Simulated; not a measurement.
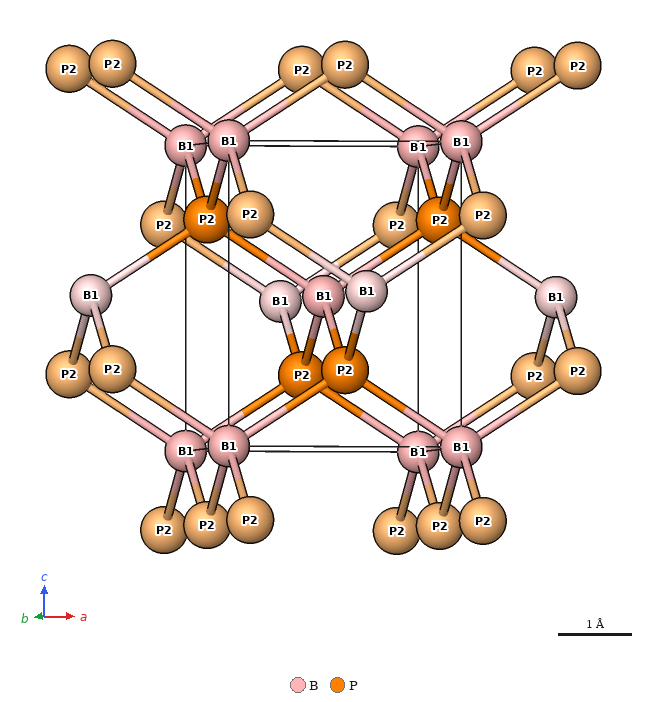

The structure (ball-and-stick view of the cell 2 times as large as that of the calculation, set on its symmetry axes, seen at an oblique angle; neighbours outside the cell are drawn fainter; atoms are numbered from 1 in the order of the input).

**Single-point calculation, with input and output: BP**

- system: BP (I-4m2, 2 atoms in the cell)
- method: DFT PBEsol, scalar-relativistic, plane waves, PAW, no spin polarisation

The structure derives from an entry of the Crystallography Open Database. Figures and captions count atoms from 1; the log counts them from 0 in places.

**The input**
```yaml
crystal:
  lattice:
    - [0.0, 2.0989335335, 2.2976831237]
    - [2.2976831237, 0.0, 2.2976831237]
    - [2.2976831237, 2.0989335335, 0.0]
  atoms:
    - { symbol: B, position: [0.0, 0.0, 0.0] }
    - { symbol: P, position: [0.75, 0.75, 0.75] }
basis:
  ecutwfc: 520.0
kpoints:
  mp_grid: { grid: [12, 12, 12] }
hamiltonian:
  xc: pbesol
scf:
  occupations: { method: gaussian, width: 0.05 }
output:
  forces: true
  stress: true
  eigenvalues: true
```

Hardware: 1 thread of Arm Neoverse V2, 24 GiB of memory available, shared host.

Run as:
```bash
dft run input.yaml --threads 1 --pin off --max-ram 2048MiB --backend cpu --events-out ev --progress --plain --runs-dir out
```

**Log**
```
Engine: dft, aarch64-unknown-linux-gnu
Pseudopotentials: kind: paw
Pseudopotential: B, paw, valence charge 3, recommended cutoff 420 eV (normal), B.paw
Pseudopotential: P, paw, valence charge 5, recommended cutoff 420 eV (normal), P.paw
Functional definition: PBEsol
  exchange = pbesol_x
  correlation = pbesol_c
Crystal: 2 atoms, lattice volume = 22.162 Å³
Basis set: ecut = 520 eV, 603 PW (Γ), exchange–correlation on 48×50×48 points (8 copies of the dense FFT grid, shifted against one another)
Bands: 8, of which v1, the nominal top of the filled ones, is band 4 counted from 1 (3 counted from 0)
Symmetry: 8 space group operations
Space group: I-4m2 (ITA 119), of the structure as read, at distance tolerance 2.8e-5 Å
k-points: 163 of 1728 (time reversal used)
Non-local potential: B, projectors of the file, l = 0: 2, l = 1: 2, l = 2: 1
Non-local potential: P, projectors of the file, l = 0: 2, l = 1: 2, l = 2: 2
PAW form: soft (Blöchl's): semilocal exchange-correlation on the pseudo side does not see the compensation charge
PAW frozen core: B, regenerated for the run's functional, and the local potential with it (the file was generated under x = pbe(κ = 0.804, μ = 0.2195149727645171), c = pbe(β = 0.06672455060314922))
PAW frozen core: P, regenerated for the run's functional, and the local potential with it (the file was generated under x = pbe(κ = 0.804, μ = 0.2195149727645171), c = pbe(β = 0.06672455060314922))
PAW one-centre angular grid: B, 110 points (default); XC on 64 Gauss nodes
PAW one-centre angular grid: P, 110 points (default); XC on 64 Gauss nodes
Initial density: superposition of atomic densities (neutral atoms: chi_scale 0, normalization atom), corrected by the library's trained network
Initial wavefunctions: pseudopotential atomic-orbital guess
Functional: x = pbesol(κ = 0.804, μ = 0.12345679012345678), c = pbesol(β = 0.046)
SCF iter   1: F=—  HF=-893.477646 eV  |F-HF|=—  |Δ(HF+E_count)|=         —  Δρ=4.50e-3  dr2=4.99e-3  ethr=1.77e-3  ⟨swp⟩=6.1  Hψ=12058  notcnv=0
preconditioner: auto → none  [insulator: Δε(μ)=0.185 eV  Ē_g=13.094 eV  σ=0.050 eV  W_gap=0.56  n_scr=0 (ndim 8)  ℏωp=22.3 eV  f_vac=0.000  D(μ)=0.04/eV (n_scr^D=0)  ε∞_Penn≈3.9]
SCF iter   2: F=—  HF=-893.476510 eV  |F-HF|=—  |Δ(HF+E_count)|=   1.14e-3  Δρ=1.66e-3  dr2=6.07e-4  ethr=6.24e-5  ⟨swp⟩=2.0  Hψ=2980  notcnv=0
SCF iter   3: F=—  HF=-893.476376 eV  |F-HF|=—  |Δ(HF+E_count)|=   1.34e-4  Δρ=5.61e-4  dr2=5.45e-5  ethr=7.59e-6  ⟨swp⟩=2.2  Hψ=1957  notcnv=0
SCF iter   4: F=—  HF=-893.476376 eV  |F-HF|=—  |Δ(HF+E_count)|=   3.91e-7  Δρ=1.28e-4  dr2=1.78e-6  ethr=6.81e-7  ⟨swp⟩=2.0  Hψ=1956  notcnv=0
SCF iter   5: F=—  HF=-893.476377 eV  |F-HF|=—  |Δ(HF+E_count)|=   8.06e-7  Δρ=2.65e-5  dr2=1.91e-7  ethr=2.23e-8  ⟨swp⟩=2.6  Hψ=2021  notcnv=0
SCF iter   6: F=-893.476377 eV  HF=-893.476377 eV  |F-HF|=9.64e-9  |Δ(HF+E_count)|=   5.75e-8  Δρ=7.24e-6  dr2=1.35e-8  ethr=1.25e-9  ⟨swp⟩=5.2  Hψ=6560  notcnv=0
SCF 1 converged in 6 iterations: F = -893.476377 eV  dr2 = 1.35e-8
  greatest PAW one-centre occupation: 0.774 electrons in one spin orbital (limit 2), on the P atom at site 1 (counted from 0), in its partial waves of l = 0
SCF converged after 6 iterations
Free energy (F): -893.476377 eV
Harris-Foulkes:  -893.476377 eV  (|F-HF|=9.64e-9)
Internal energy: -893.476342 eV  (E = F + TS)
E sigma→0 (E₀):  -893.476359 eV
Entropy (-TS):   -0.000035 eV (-0.018 meV/atom)
Fermi energy:    10.234818 eV
--- Per-component energies (eV) ---
  E_band       = 26.083140
  E_kinetic    = 123.951547
  E_local      = -63.251383  (includes V_loc(G=0)·N_el)
  E_nonlocal   = 45.583186
  E_hartree    = 15.857588
  E_xc         = -95.038758
  E_vxc        = -101.446122  (∫ρ·V_xc dr)
  E_paw        = -629.757219  (= ΣΔE_a)
  E_vpaw       = -10.469122  (= ΣTr[D̂ρ^β])
  E_aug_tail   = -0.000001  (compensation charges beyond the density's cutoff)
  E_ewald      = -290.882109
  E_core_change = 0.060807  (= ΣΔE_core)
  E_smearing   = -0.000035  (= −TS)
  E_closure    = -0.000000  (closes the sum)
  Σ components = -893.476377   (vs F -893.476377, Δ=0.00e0)
--- Forces (eV/Å), atoms counted from 1 ---
  atom   1  B     -0.00000000     0.00000000     0.00000000
  atom   2  P      0.00000000     0.00000000    -0.00000000
  max |Σ_I F_I| component: 1.87e-16 eV/Å
--- Stress (GPa, compression-positive) ---
        0.112730       0.000000       0.000000
        0.000000      21.447100       0.000000
        0.000000       0.000000       0.112730
  P = ⅓ Tr σ = 7.2242 GPa (72.242 kbar)
--- Band table (eV; the first three rows and the last of 163) ---
  k-point 0: bands = ["-5.9980", "9.7024", "9.7024", "10.5197", "13.1262", "13.6364", "13.6364", "18.0320"]
  k-point 1: bands = ["-5.8664", "8.9011", "9.4535", "10.1352", "13.3586", "13.9213", "14.0748", "18.3678"]
  k-point 2: bands = ["-5.4745", "7.0325", "8.9199", "9.6567", "13.6797", "14.4263", "14.7224", "19.1865"]
  k-point 162: bands = ["-0.2070", "1.7096", "5.0146", "5.0146", "10.4263", "10.5930", "22.3891", "22.3891"]
```

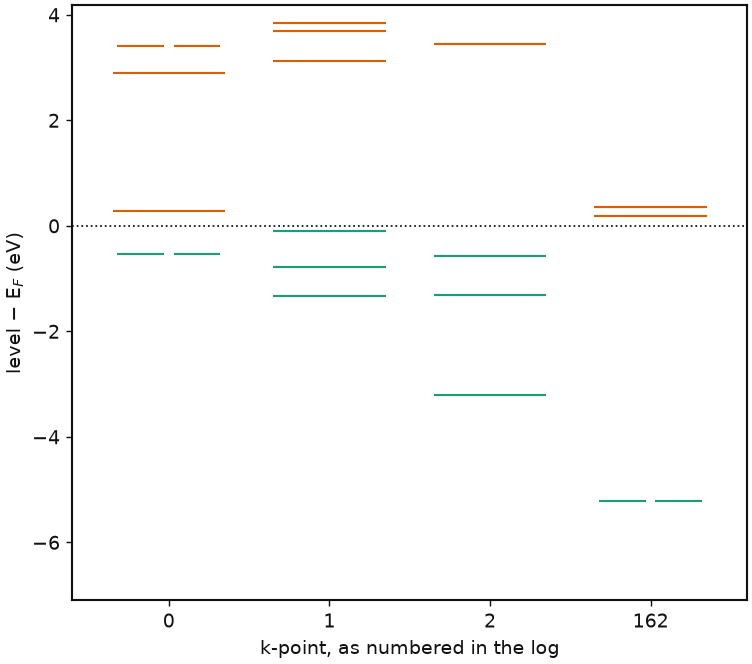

Kohn–Sham levels near the Fermi level (dotted) at the few k-points that the log prints; levels within 0.02 eV of each other stand side by side. The system is metallic on the full mesh.

**Summary**

- outcome: converged
- space group (tolerance 0.01 Å): I-4m2 (119)
- electrons treated: 8
- free energy: −893.4764 eV
- Fermi energy: 10.235 eV
- gap on the k-point mesh: none (metallic)
- pressure: 7.22 GPa
- largest force (length of the vector): under 0.001 eV/Å
- wall time: 3.1 s
- peak memory: 0.33 GiB
